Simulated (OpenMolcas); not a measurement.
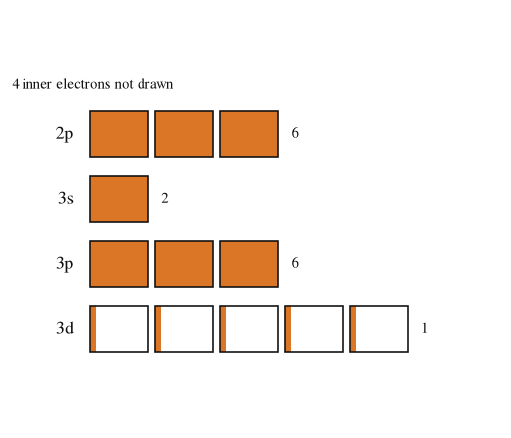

**Figure 1.** The outer shells of the leading configuration of the lowest level: a box for each of the 2l + 1 orbitals, shaded by the share of the shell that is filled, with the electron count at the right.

V⁴⁺: multiconfigurational calculation

V⁴⁺, among 4 point charges of −1.2 e at 2.14 Å, tetrahedron (Td), whose field is part of the energies. Computed at this level: state-averaged CASSCF, active space 1 electron in the shell 3d, basis ANO-RCC-VDZP, DKH2 scalar Hamiltonian, spin-orbit coupling by RASSI with atomic mean-field integrals (OpenMolcas).

### Input file
```
&GATEWAY
Coord
1

V 0.0 0.0 0.0
Basis=ANO-RCC-VDZP
Group=NoSym
NoMove
AngMom=0.0 0.0 0.0
AMFI
XField
4 Angstrom 0
1.235530 1.235530 1.235530 -1.200000
1.235530 -1.235530 -1.235530 -1.200000
-1.235530 1.235530 -1.235530 -1.200000
-1.235530 -1.235530 1.235530 -1.200000
&SEWARD
&RASSCF
FileOrb=start.orb
Symmetry=1
Spin=2
nActEl=1 0 0
Inactive=9
Ras2=5
CIRoot=5 5 1
SDav=5
CIMx=300
Iter=120 100
PrWF=0.3
OrbListing=Nothing
MaxOrb=0
>>> COPY $Project.JobIph JOB001
&RASSI
NrOfJobIphs=1 5
1 2 3 4 5
IphNames
JOB001
EJob
SpinOrbit
DIPRint=1.0
SOCoupling=1000.0
Subsets=2
Property=9
'ANGMOM' 1 'ANGMOM' 2 'ANGMOM' 3 'MLTPL  1' 1 'MLTPL  1' 2 'MLTPL  1' 3
'AMFI' 1 'AMFI' 2 'AMFI' 3
SOProperty=3
'ANGMOM' 1 'ANGMOM' 2 'ANGMOM' 3
```

The file start.orb holds starting orbitals from an earlier step. A driver script formed the levels outside the program, from RASSI's spin-orbit matrix and the active-space energies, averaged over the components of each term or state.

### Log (extracts)
```
--- SEWARD ---
Basis set label: V.ANO-RCC...5S4P2D1F.

      Electronic valence basis set:
      ------------------
      Associated Effective Charge  23.000000 au
      Associated Actual Charge     23.000000 au
      Nuclear Model: Point charge

      Shell  nPrim  nBasis  Cartesian Spherical Contaminant
         s      21       5        X
         p      15       4        X
         d      10       2                 X
         f       6       1                 X
                  Relativistic Douglas-Kroll-Hess integrals:
                    - DKH order of Hamiltonian: 2
                    - DKH order of Properties : 0
                  Atomic mean-field integrals
--- RASSCF ---
Wave function specifications:
      -----------------------------

      Number of closed shell electrons          18
      Number of electrons in active shells       1
      Max number of holes in RAS1 space          0
      Max nr of electrons in RAS3 space          0
      Number of inactive orbitals                9
      Number of active orbitals                  5
      Number of secondary orbitals              20
      Spin quantum number                      0.5
      State symmetry                             1
Orbital specifications:
      -----------------------

      Symmetry species                           1
                                                 a
      Frozen orbitals                            0
      Inactive orbitals                          9
      Active orbitals                            5
      RAS1 orbitals                              0
      RAS2 orbitals                              5
      RAS3 orbitals                              0
      Secondary orbitals                        20
      Deleted orbitals                           0
      Number of basis functions                 34
      Number of CSFs                             5
      Number of root(s) required                 5
      Iter CI   SX   CI       RASSCF       Energy    max ROT     max BLB   max BLB  Level Ln srch  Step   QN
          iter iter root      energy       change     param      element    value   shift minimum  type update
 Nr of preliminary CI iterations:   1
        1   1    7    0  -949.15632227    0.00E+00  -3.37E-01*   8  21 1 -5.27E-01*  0.00   0.00    SX    NO
        2   1    6    0  -949.42948329   -2.73E-01* -5.41E-02    7  20 1  8.28E-02*  0.02   0.00    SX    NO
        3   1    5    0  -949.43334725   -3.86E-03*  2.56E-02    9  22 1 -1.28E-02*  0.00   0.00    SX    NO
        4   1    5    0  -949.43375463   -4.07E-04*  1.04E-02    9  22 1  5.29E-03*  0.00   0.00    SX    NO
        5   1    5    0  -949.43381620   -6.16E-05* -2.94E-03    9  22 1 -2.04E-03*  0.00   0.69    QN   YES
        6   1    4    0  -949.43383246   -1.63E-05* -6.25E-04    9  22 1 -1.19E-04*  0.00   1.00    QN   YES
        7   1    4    0  -949.43383257   -1.11E-07*  2.24E-04    8  21 1  8.00E-05   0.00   0.64    QN   YES
        8   1    3    0  -949.43383262   -5.35E-08* -3.63E-06    8  13 1  1.48E-05   0.00   1.01    QN   YES
        9   1    3    0  -949.43383262   -2.25E-10   1.85E-06    9  10 1  4.91E-06   0.00   1.44    QN   YES
      Convergence after  9 iterations
       10   1    3    0  -949.43383262   -2.76E-11   1.85E-06   12  25 1  1.49E-07   0.00   1.44    QN   YES
      Natural orbitals and occupation numbers for root  1
      sym 1:   0.000000   0.000000   0.000000   0.000000   1.000000
      Natural orbitals and occupation numbers for root  2
      sym 1:  -0.000000   0.000000   1.000000   0.000000   0.000000
      Natural orbitals and occupation numbers for root  3
      sym 1:   1.000000   0.000000  -0.000000   0.000000  -0.000000
::    RASSCF root number  1 Total energy:   -949.43592092
::    RASSCF root number  2 Total energy:   -949.43592092
::    RASSCF root number  3 Total energy:   -949.43244043
::    RASSCF root number  4 Total energy:   -949.43244043
::    RASSCF root number  5 Total energy:   -949.43244043
--- RASSI ---
SPIN-FREE ENERGIES:
  (Shifted by EMIN (a.u.) =       -949.4359209210)

 SF State       Relative EMIN(au)   Rel lowest level(eV)    D:o, cm**(-1)      L_eff

     1             0.0000000000        0.0000000000              0.0000         2.0
     2             0.0000000000        0.0000000000              0.0000         2.0
     3             0.0034804947        0.0947090860            763.8803         2.0
     4             0.0034804947        0.0947090860            763.8803         2.0
     5             0.0034804947        0.0947090860            763.8803         2.0
     Dipole printing threshold changed to   1.00000000E+00

++ Dipole transition strengths (spin-free states):
   -----------------------------------------------
     for osc. strength at least  1.00000000E+00

  ( Max oscillator strength is only    1.8108795098258435E-009 )
--
Eigenvalues of complex Hamiltonian:
   -----------------------------------
  (Shifted by EMIN (a.u.) =       -949.4359209210)

 SO State       Relative EMIN(au)   Rel lowest level(eV)    D:o, cm**(-1)     J-value

     1            -0.0005062238        0.0000000000              0.0000         1.7
     2            -0.0005062238        0.0000000000              0.0000         1.6
     3            -0.0005062238        0.0000000000              0.0000         1.1
     4            -0.0005062238        0.0000000000              0.0000         1.1
     5             0.0034474945        0.1075861552            867.7409         1.6
     6             0.0034474945        0.1075861552            867.7409         1.6
     7             0.0034474945        0.1075861552            867.7409         1.9
     8             0.0034474945        0.1075861552            867.7409         2.0
     9             0.0045589427        0.1378302016           1111.6755         2.0
    10             0.0045589427        0.1378302016           1111.6755         2.0
Weights of the five most important spin-orbit-free states for each spin-orbit state.

 SO State  Total energy (au)           Spin-free states, spin, and weights
 -------------------------------------------------------------------------------------------------------
    1        -0.000506       2 0.5  0.5683    1 0.5  0.3036    3 0.5  0.0584    4 0.5  0.0503    5 0.5  0.0194
    2        -0.000506       2 0.5  0.7971    1 0.5  0.0748    3 0.5  0.0516    5 0.5  0.0512    4 0.5  0.0252
    3        -0.000506       1 0.5  0.6981    2 0.5  0.1739    4 0.5  0.0469    3 0.5  0.0446    5 0.5  0.0365
    4        -0.000506       1 0.5  0.6674    2 0.5  0.2046    5 0.5  0.0636    4 0.5  0.0484    3 0.5  0.0161
    5         0.003447       5 0.5  0.5796    3 0.5  0.1704    4 0.5  0.1219    2 0.5  0.0955    1 0.5  0.0325
    6         0.003447       5 0.5  0.5803    4 0.5  0.1460    3 0.5  0.1457    2 0.5  0.0866    1 0.5  0.0415
    7         0.003447       3 0.5  0.4393    4 0.5  0.4325    1 0.5  0.0900    2 0.5  0.0381    5 0.5  0.0002
    8         0.003447       4 0.5  0.4623    3 0.5  0.4072    1 0.5  0.0921    2 0.5  0.0359    5 0.5  0.0025
    9         0.004559       3 0.5  0.3333    5 0.5  0.3333    4 0.5  0.3333    1 0.5  0.0000    2 0.5  0.0000
   10         0.004559       3 0.5  0.3333    4 0.5  0.3333    5 0.5  0.3333    2 0.5  0.0000    1 0.5  0.0000
 -------------------------------------------------------------------------------------------------------
```

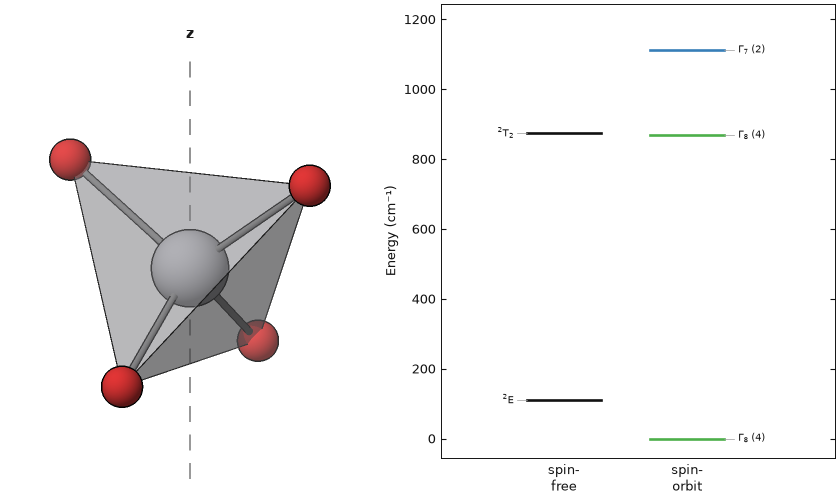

**Figure 2.** V⁴⁺ (3d) among 4 point charges of −1.2 e at 2.14 Å, arranged as: tetrahedron (Td), with its levels. Labels give the representation in O, Td, D4 or D3 as the site allows (double group for half-integer spin) where it could be assigned and, in brackets, the degeneracy; spin-free states, where drawn, share the zero of the spin-orbit levels. The ground level is Γ₈, 4-fold degenerate, 100 % from states of spin multiplicity 2. The next level lies at 868 cm⁻¹ (Γ₈). The lowest spin-free state is ²E, from the free-ion D term; of the same spin there follows at 764 cm⁻¹ (²T₂) above it. A ligand-field fit to the spin-free states gives |10Dq| = 764 cm⁻¹.

### Results in brief

- outcome: converged
- energy of the lowest spin-free term: −949.43592 hartree
- energy of the lowest spin-orbit level: −949.43643 hartree
- largest spread among components of a term: 0.0 cm⁻¹
- hardware: 1 CPU thread, shared host
- wall time: 1.1 s

### Notes

Limits: point charges lack covalency, field too small at true ligand charges.
